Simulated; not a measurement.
## Geometry relaxation of W₄N (part 1 of 2)

The run: geometry relaxation of W₄N (slab, 5 atoms in the cell). Method and program: DFT PBE, scalar-relativistic, plane waves, PAW, PAW set soft_1, no spin polarisation.

The structure derives from an entry of the Crystallography Open Database. The input holds or restrains some coordinates.

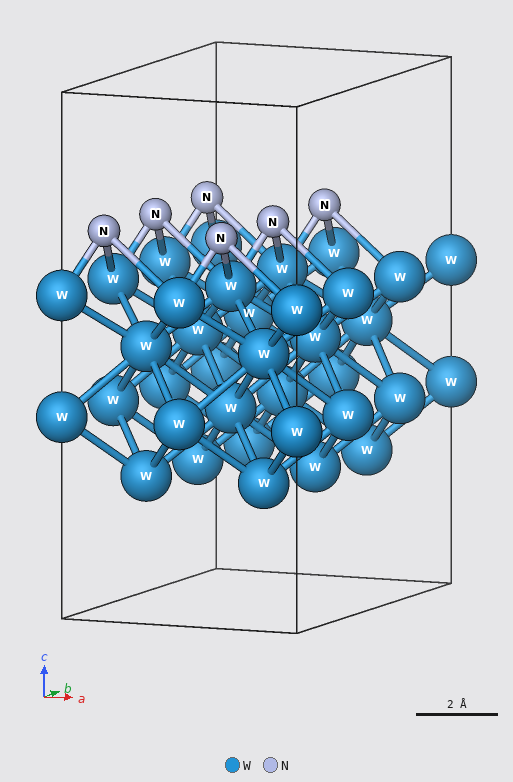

**Figure 1.** The starting structure (ball-and-stick view of the 2 × 3 repeat of the cell, with the vacuum cut short, seen slightly off an axis).

**The input**
```yaml
crystal:
  lattice:
    - [3.1836991688, 0.0, 0.0]
    - [0.0, 3.1836991688, 0.0]
    - [0.0, 0.0, 20.1425775749]
  atoms:
    - { symbol: W, position: [0.5, 0.5, 0.1985843165] }
    - { symbol: W, position: [0.0, 0.0, 0.2776134069] }
    - { symbol: W, position: [0.5, 0.5, 0.35994518] }
    - { symbol: W, position: [0.0, 0.0, 0.4290700901] }
    - { symbol: "N", position: [0.25, 0.25, 0.5065179735] }
basis:
  ecutwfc: 420
kpoints:
  mp_grid: { grid: [8, 8, 1] }
hamiltonian:
  xc: pbe
  pseudopotentials: { kind: paw, paw: { folder: soft_1 } }
scf:
  occupations: { method: gaussian, width: 0.1 }
output:
  forces: true
  eigenvalues: true
relax:
  adjacent_minimum: "off"
  f_tol: 0.025
  max_steps: 16
  constraints: [{ sites: [0, 1, 2, 3] }, { sites: [4], fix: xy }]
efield:
  axis: 3
  dipole_correction: true
  ramp_width: 0.04
```

Run on 1 thread of Arm Neoverse V2, 24 GiB of memory available, shared host.

Run as:
```bash
dft run input.yaml --threads 1 --pin off --max-ram 3072MiB --backend cpu --events-out ev --progress --plain --runs-dir out
```

**What the program printed**
```
Engine: dft, aarch64-unknown-linux-gnu
Pseudopotentials: kind: paw
Pseudopotential: W, paw, valence charge 14, recommended cutoff 420 eV (normal), [file]
Pseudopotential: N, paw, valence charge 5, recommended cutoff 420 eV (normal), [file]
Functional definition: PBE
  parameter kappa = 0.804
  parameter beta = 0.06672455060314922
  exchange = pbe_x(kappa = kappa, mu = beta*pi^2/3)
  correlation = pbe_c(beta = beta)
Crystal: 5 atoms, lattice volume = 204.164 Å³
Basis set: ecut = 420 eV, 4027 PW (Γ), exchange–correlation on 48×48×270 points (8 copies of the dense FFT grid, shifted against one another)
Bands: 37, of which v1, the nominal top of the filled ones, is band 31 counted from 1 (30 counted from 0)
Symmetry: 2 space group operations
Space group: Cm (ITA 8), of the structure as read, at distance tolerance 5.9e-5 Å
k-points: 21 of 64 (time reversal used)
Non-local potential: W, projectors of the file, l = 0: 3, l = 1: 2, l = 2: 2, l = 3: 1
Non-local potential: N, projectors of the file, l = 0: 2, l = 1: 2, l = 2: 1
PAW form: soft (Blöchl's): semilocal exchange-correlation on the pseudo side does not see the compensation charge
PAW one-centre angular grid: W, 590 points (default); XC on 64 Gauss nodes
PAW one-centre angular grid: N, 110 points (default); XC on 64 Gauss nodes
Initial density: superposition of atomic densities (neutral atoms: chi_scale 0, normalization atom)
Initial wavefunctions: pseudopotential atomic-orbital guess
Functional: x = pbe(κ = 0.804, μ = 0.2195149727645171), c = pbe(β = 0.06672455060314922)
SCF iter   1: F=—  HF=-41925.191016 eV  |F-HF|=—  |Δ(HF+E_count)|=         —  Δρ=7.23e-2  dr2=6.84e1  ethr=3.10e-3  p=0.000 e·Å  D=3.98e-7 V/Å  ΔV_dip=-0.00 eV  dr2_dipole=3.30e1  V_vac-E_F(+/−)=7.21/7.21 eV  ⟨swp⟩=8.4  Hψ=3754  notcnv=0
efield: sawtooth ramp at fractional position 0.8326 (placed from the atoms, in the widest stretch of the axis that holds none; the zero of the levels goes with the place), width 0.0400; the density the first Hamiltonian is built on has a dipole p = 0.000 e·Å; the dipole correction subtracts the counter field D = 3.98e-7 V/Å, which shifts the + side's vacuum level by -0.00 eV against the − side's; the planar-averaged density in the ramp window peaks in size at 1.2e-6 e/Å³
preconditioner: auto → LDOS  [metal: Δε(μ)=0.023 eV  Ē_g=5.617 eV  σ=0.100 eV  W_gap=0.13  n_scr=42 (ndim 8)  ℏωp=14.0 eV  f_vac=0.536  D(μ)=6.56/eV (n_scr^D=50)  β→1.0]
SCF iter   2: F=—  HF=-41922.044176 eV  |F-HF|=—  |Δ(HF+E_count)|=    3.15e0  Δρ=3.40e-2  dr2=5.89e0  ethr=3.10e-3  p=-0.261 e·Å  D=-2.32e-1 V/Å  ΔV_dip=4.67 eV  dr2_dipole=2.03e0  V_vac-E_F(+/−)=7.71/3.04 eV  ⟨swp⟩=3.9  Hψ=1969  notcnv=0  defer=29
SCF iter   3: F=—  HF=-41921.558721 eV  |F-HF|=—  |Δ(HF+E_count)|=   4.85e-1  Δρ=9.63e-3  dr2=1.02e0  ethr=3.10e-3  p=-0.160 e·Å  D=-1.42e-1 V/Å  ΔV_dip=2.86 eV  dr2_dipole=5.13e-1  V_vac-E_F(+/−)=7.42/4.56 eV  ⟨swp⟩=3.5  Hψ=1695  notcnv=0  defer=26
SCF iter   4: F=—  HF=-41921.460508 eV  |F-HF|=—  |Δ(HF+E_count)|=   9.82e-2  Δρ=2.47e-3  dr2=3.72e-2  ethr=1.67e-3  p=-0.186 e·Å  D=-1.65e-1 V/Å  ΔV_dip=3.32 eV  dr2_dipole=1.60e-2  V_vac-E_F(+/−)=7.53/4.22 eV  ⟨swp⟩=2.2  Hψ=1155  notcnv=0  defer=26
SCF iter   5: F=—  HF=-41921.456762 eV  |F-HF|=—  |Δ(HF+E_count)|=   3.75e-3  Δρ=6.40e-4  dr2=1.53e-3  ethr=6.10e-5  p=-0.191 e·Å  D=-1.69e-1 V/Å  ΔV_dip=3.41 eV  dr2_dipole=2.08e-4  V_vac-E_F(+/−)=7.56/4.15 eV  ⟨swp⟩=2.0  Hψ=1090  notcnv=0  defer=26
SCF iter   6: F=—  HF=-41921.457388 eV  |F-HF|=—  |Δ(HF+E_count)|=   6.26e-4  Δρ=2.49e-4  dr2=3.28e-4  ethr=2.51e-6  p=-0.190 e·Å  D=-1.69e-1 V/Å  ΔV_dip=3.40 eV  dr2_dipole=8.94e-5  V_vac-E_F(+/−)=7.55/4.15 eV  ⟨swp⟩=3.1  Hψ=1456  notcnv=0  defer=26
SCF iter   7: F=—  HF=-41921.457452 eV  |F-HF|=—  |Δ(HF+E_count)|=   6.42e-5  Δρ=9.25e-5  dr2=3.96e-5  ethr=5.38e-7  p=-0.190 e·Å  D=-1.69e-1 V/Å  ΔV_dip=3.40 eV  dr2_dipole=1.74e-5  V_vac-E_F(+/−)=7.55/4.15 eV  ⟨swp⟩=1.8  Hψ=910  notcnv=0  defer=26
SCF iter   8: F=-41921.457470 eV  HF=-41921.457470 eV  |F-HF|=2.84e-7  |Δ(HF+E_count)|=   1.78e-5  Δρ=2.42e-5  dr2=2.49e-6  ethr=2.56e-8  p=-0.191 e·Å  D=-1.69e-1 V/Å  ΔV_dip=3.40 eV  dr2_dipole=9.79e-7  V_vac-E_F(+/−)=7.55/4.15 eV  ⟨swp⟩=15.2  Hψ=4217  notcnv=0
SCF 1 converged in 8 iterations: F = -41921.457470 eV  dr2 = 2.49e-6
  greatest PAW one-centre occupation: 0.999 electrons in one spin orbital (limit 2), on the W atom at site 1 (counted from 0), in its partial waves of l = 0
relax step   1: F+E_penalty+E_count = -41921.45746994 eV  Δ(F+E_penalty+E_count) = +0.000e0 eV  max|allowed force component| = 3.092e0 eV/Å  Δτ_max = 0.0000 Å  (8 SCF iters, dr2 threshold 1.56e-5 eV, accepted)
Initial density: handed on by an earlier stage of this run
Initial wavefunctions: those handed on with the density
iter 1 solved again at ethr=1.94e-3 eV; its pass at ethr=3.10e-3 eV (dr2=1.18e0 eV) is discarded
SCF iter   1: F=—  HF=-41921.865589 eV  |F-HF|=—  |Δ(HF+E_count)|=         —  Δρ=1.81e-2  dr2=1.25e0  ethr=1.94e-3  p=-0.191 e·Å  D=-1.69e-1 V/Å  ΔV_dip=3.40 eV  dr2_dipole=3.49e-1  V_vac-E_F(+/−)=7.58/4.17 eV  ⟨swp⟩=1.0  Hψ=2676  notcnv=0  defer=26
efield: sawtooth ramp at fractional position 0.8326 (handed on by an earlier solve), width 0.0400; the density the first Hamiltonian is built on has a dipole p = -0.191 e·Å; the dipole correction subtracts the counter field D = -1.69e-1 V/Å, which shifts the + side's vacuum level by +3.40 eV against the − side's; the planar-averaged density in the ramp window peaks in size at 4.3e-6 e/Å³
preconditioner: auto → LDOS  [metal: Δε(μ)=0.032 eV  Ē_g=5.148 eV  σ=0.100 eV  W_gap=0.18  n_scr=42 (ndim 8)  ℏωp=14.0 eV  f_vac=0.548  D(μ)=5.01/eV (n_scr^D=32)  β→1.0]
SCF iter   2: F=—  HF=-41921.791015 eV  |F-HF|=—  |Δ(HF+E_count)|=   7.46e-2  Δρ=5.48e-3  dr2=4.61e-2  ethr=1.94e-3  p=-0.170 e·Å  D=-1.51e-1 V/Å  ΔV_dip=3.04 eV  dr2_dipole=1.97e-4  V_vac-E_F(+/−)=7.19/4.15 eV  ⟨swp⟩=2.2  Hψ=1165  notcnv=0  defer=26
SCF iter   3: F=—  HF=-41921.789064 eV  |F-HF|=—  |Δ(HF+E_count)|=   1.95e-3  Δρ=2.27e-3  dr2=2.08e-2  ethr=7.56e-5  p=-0.177 e·Å  D=-1.57e-1 V/Å  ΔV_dip=3.17 eV  dr2_dipole=3.45e-3  V_vac-E_F(+/−)=7.31/4.15 eV  ⟨swp⟩=3.0  Hψ=1621  notcnv=0  defer=26
SCF iter   4: F=—  HF=-41921.786871 eV  |F-HF|=—  |Δ(HF+E_count)|=   2.19e-3  Δρ=1.07e-3  dr2=4.46e-3  ethr=3.40e-5  p=-0.176 e·Å  D=-1.56e-1 V/Å  ΔV_dip=3.15 eV  dr2_dipole=7.86e-4  V_vac-E_F(+/−)=7.30/4.15 eV  ⟨swp⟩=1.9  Hψ=826  notcnv=0  defer=26
SCF iter   5: F=—  HF=-41921.786579 eV  |F-HF|=—  |Δ(HF+E_count)|=   2.92e-4  Δρ=1.76e-4  dr2=1.41e-4  ethr=7.31e-6  p=-0.175 e·Å  D=-1.55e-1 V/Å  ΔV_dip=3.13 eV  dr2_dipole=2.73e-5  V_vac-E_F(+/−)=7.28/4.15 eV  ⟨swp⟩=2.0  Hψ=1046  notcnv=0  defer=26
SCF iter   6: F=-41921.786579 eV  HF=-41921.786587 eV  |F-HF|=8.38e-6  |Δ(HF+E_count)|=   8.37e-6  Δρ=5.51e-5  dr2=9.94e-6  ethr=1.64e-7  p=-0.175 e·Å  D=-1.55e-1 V/Å  ΔV_dip=3.12 eV  dr2_dipole=3.73e-7  V_vac-E_F(+/−)=7.27/4.15 eV  ⟨swp⟩=12.1  Hψ=4018  notcnv=0
SCF 2 converged in 6 iterations: F = -41921.786579 eV  dr2 = 9.94e-6
relax step   2: F+E_penalty+E_count = -41921.78657875 eV  Δ(F+E_penalty+E_count) = -3.291e-1 eV  max|allowed force component| = 6.289e-1 eV/Å  Δτ_max = 0.1653 Å  (6 SCF iters, dr2 threshold 1.00e-4 eV, accepted)
SCF iter   1: F=—  HF=-41921.798971 eV  |F-HF|=—  |Δ(HF+E_count)|=         —  Δρ=3.70e-3  dr2=3.87e-2  ethr=9.40e-4  p=-0.175 e·Å  D=-1.55e-1 V/Å  ΔV_dip=3.12 eV  dr2_dipole=8.13e-3  V_vac-E_F(+/−)=7.28/4.15 eV  ⟨swp⟩=2.1  Hψ=1248  notcnv=0  defer=24
efield: sawtooth ramp at fractional position 0.8326 (handed on by an earlier solve), width 0.0400; the density the first Hamiltonian is built on has a dipole p = -0.175 e·Å; the dipole correction subtracts the counter field D = -1.55e-1 V/Å, which shifts the + side's vacuum level by +3.12 eV against the − side's; the planar-averaged density in the ramp window peaks in size at 3.8e-6 e/Å³
preconditioner: auto → LDOS  [metal: Δε(μ)=0.059 eV  Ē_g=5.137 eV  σ=0.100 eV  W_gap=0.32  n_scr=42 (ndim 8)  ℏωp=14.0 eV  f_vac=0.551  D(μ)=4.97/eV (n_scr^D=32)  β→1.0]
SCF iter   2: F=—  HF=-41921.795710 eV  |F-HF|=—  |Δ(HF+E_count)|=   3.26e-3  Δρ=1.07e-3  dr2=1.73e-3  ethr=6.35e-5  p=-0.168 e·Å  D=-1.49e-1 V/Å  ΔV_dip=3.00 eV  dr2_dipole=1.26e-4  V_vac-E_F(+/−)=7.16/4.15 eV  ⟨swp⟩=2.1  Hψ=1233  notcnv=0  defer=25
SCF iter   3: F=—  HF=-41921.795784 eV  |F-HF|=—  |Δ(HF+E_count)|=   7.45e-5  Δρ=4.17e-4  dr2=5.98e-4  ethr=2.83e-6  p=-0.170 e·Å  D=-1.51e-1 V/Å  ΔV_dip=3.04 eV  dr2_dipole=8.38e-5  V_vac-E_F(+/−)=7.19/4.15 eV  ⟨swp⟩=3.1  Hψ=1560  notcnv=0  defer=25
SCF iter   4: F=—  HF=-41921.795705 eV  |F-HF|=—  |Δ(HF+E_count)|=   7.90e-5  Δρ=1.78e-4  dr2=9.13e-5  ethr=9.80e-7  p=-0.170 e·Å  D=-1.51e-1 V/Å  ΔV_dip=3.04 eV  dr2_dipole=1.21e-5  V_vac-E_F(+/−)=7.19/4.15 eV  ⟨swp⟩=2.0  Hψ=977  notcnv=0  defer=25
SCF iter   5: F=-41921.795694 eV  HF=-41921.795697 eV  |F-HF|=3.04e-6  |Δ(HF+E_count)|=   8.21e-6  Δρ=3.68e-5  dr2=3.79e-6  ethr=4.05e-8  p=-0.170 e·Å  D=-1.51e-1 V/Å  ΔV_dip=3.03 eV  dr2_dipole=4.56e-7  V_vac-E_F(+/−)=7.19/4.15 eV  ⟨swp⟩=13.3  Hψ=3900  notcnv=0
SCF 3 converged in 5 iterations: F = -41921.795694 eV  dr2 = 3.79e-6
relax step   3: F+E_penalty+E_count = -41921.79569395 eV  Δ(F+E_penalty+E_count) = -9.115e-3 eV  max|allowed force component| = 1.237e-1 eV/Å  Δτ_max = 0.0354 Å  (5 SCF iters, dr2 threshold 2.47e-5 eV, accepted)
SCF iter   1: F=—  HF=-41921.796009 eV  |F-HF|=—  |Δ(HF+E_count)|=         —  Δρ=5.15e-4  dr2=6.74e-4  ethr=1.42e-5  p=-0.170 e·Å  D=-1.51e-1 V/Å  ΔV_dip=3.03 eV  dr2_dipole=1.39e-4  V_vac-E_F(+/−)=7.18/4.15 eV  ⟨swp⟩=1.9  Hψ=1214  notcnv=0
efield: sawtooth ramp at fractional position 0.8326 (handed on by an earlier solve), width 0.0400; the density the first Hamiltonian is built on has a dipole p = -0.170 e·Å; the dipole correction subtracts the counter field D = -1.51e-1 V/Å, which shifts the + side's vacuum level by +3.03 eV against the − side's; the planar-averaged density in the ramp window peaks in size at 3.8e-6 e/Å³
preconditioner: auto → LDOS  [metal: Δε(μ)=0.051 eV  Ē_g=5.121 eV  σ=0.100 eV  W_gap=0.27  n_scr=42 (ndim 8)  ℏωp=14.0 eV  f_vac=0.551  D(μ)=4.98/eV (n_scr^D=32)  β→1.0]
SCF iter   2: F=—  HF=-41921.796045 eV  |F-HF|=—  |Δ(HF+E_count)|=   3.58e-5  Δρ=1.57e-4  dr2=3.83e-5  ethr=1.10e-6  p=-0.171 e·Å  D=-1.51e-1 V/Å  ΔV_dip=3.05 eV  dr2_dipole=9.41e-7  V_vac-E_F(+/−)=7.20/4.15 eV  ⟨swp⟩=2.2  Hψ=1242  notcnv=0
SCF iter   3: F=—  HF=-41921.796051 eV  |F-HF|=—  |Δ(HF+E_count)|=   6.34e-6  Δρ=5.25e-5  dr2=1.06e-5  ethr=6.27e-8  p=-0.171 e·Å  D=-1.51e-1 V/Å  ΔV_dip=3.04 eV  dr2_dipole=1.60e-6  V_vac-E_F(+/−)=7.20/4.15 eV  ⟨swp⟩=3.1  Hψ=1595  notcnv=0
SCF iter   4: F=—  HF=-41921.796051 eV  |F-HF|=—  |Δ(HF+E_count)|=   2.04e-7  Δρ=2.09e-5  dr2=1.42e-6  ethr=1.75e-8  p=-0.171 e·Å  D=-1.51e-1 V/Å  ΔV_dip=3.04 eV  dr2_dipole=2.05e-7  V_vac-E_F(+/−)=7.20/4.15 eV  ⟨swp⟩=2.1  Hψ=1044  notcnv=0
SCF iter   5: F=-41921.796051 eV  HF=-41921.796051 eV  |F-HF|=1.03e-8  |Δ(HF+E_count)|=   9.30e-9  Δρ=4.76e-6  dr2=7.55e-8  ethr=1.57e-9  p=-0.171 e·Å  D=-1.51e-1 V/Å  ΔV_dip=3.05 eV  dr2_dipole=1.22e-8  V_vac-E_F(+/−)=7.20/4.15 eV  ⟨swp⟩=9.4  Hψ=3240  notcnv=0
SCF 4 converged in 5 iterations: F = -41921.796051 eV  dr2 = 7.55e-8
relax step   4: F+E_penalty+E_count = -41921.79605065 eV  Δ(F+E_penalty+E_count) = -3.567e-4 eV  max|allowed force component| = 8.381e-3 eV/Å  Δτ_max = 0.0053 Å  (5 SCF iters, dr2 threshold 9.57e-7 eV, accepted)
iter 1 solved again at ethr=1.26e-10 eV; its pass at ethr=3.10e-3 eV (dr2=7.68e-8 eV) is discarded
SCF iter   1: F=—  HF=-41921.796062 eV  |F-HF|=—  |Δ(HF+E_count)|=         —  Δρ=4.72e-6  dr2=7.65e-8  ethr=1.26e-10  p=-0.171 e·Å  D=-1.51e-1 V/Å  ΔV_dip=3.05 eV  dr2_dipole=1.29e-8  V_vac-E_F(+/−)=7.20/4.15 eV  ⟨swp⟩=1.1  Hψ=2060  notcnv=0
efield: sawtooth ramp at fractional position 0.8326 (handed on by an earlier solve), width 0.0400; the density the first Hamiltonian is built on has a dipole p = -0.171 e·Å; the dipole correction subtracts the counter field D = -1.51e-1 V/Å, which shifts the + side's vacuum level by +3.05 eV against the − side's; the planar-averaged density in the ramp window peaks in size at 3.9e-6 e/Å³
preconditioner: auto → LDOS  [metal: Δε(μ)=0.052 eV  Ē_g=5.122 eV  σ=0.100 eV  W_gap=0.27  n_scr=42 (ndim 8)  ℏωp=14.0 eV  f_vac=0.551  D(μ)=4.97/eV (n_scr^D=32)  β→1.0]
SCF iter   2: F=-41921.796051 eV  HF=-41921.796051 eV  |F-HF|=2.78e-8  |Δ(HF+E_count)|=   1.14e-5  Δρ=1.64e-6  dr2=4.92e-9  ethr=1.25e-10  p=-0.171 e·Å  D=-1.51e-1 V/Å  ΔV_dip=3.05 eV  dr2_dipole=2.80e-10  V_vac-E_F(+/−)=7.20/4.15 eV  ⟨swp⟩=5.0  Hψ=2671  notcnv=0
SCF 5 converged in 2 iterations: F = -41921.796051 eV  dr2 = 4.92e-9
relax step   5: F+E_penalty+E_count = -41921.79605072 eV  Δ(F+E_penalty+E_count) = -6.706e-8 eV  max|allowed force component| = 8.024e-3 eV/Å  Δτ_max = 0.0000 Å  (2 SCF iters, accepted)
```
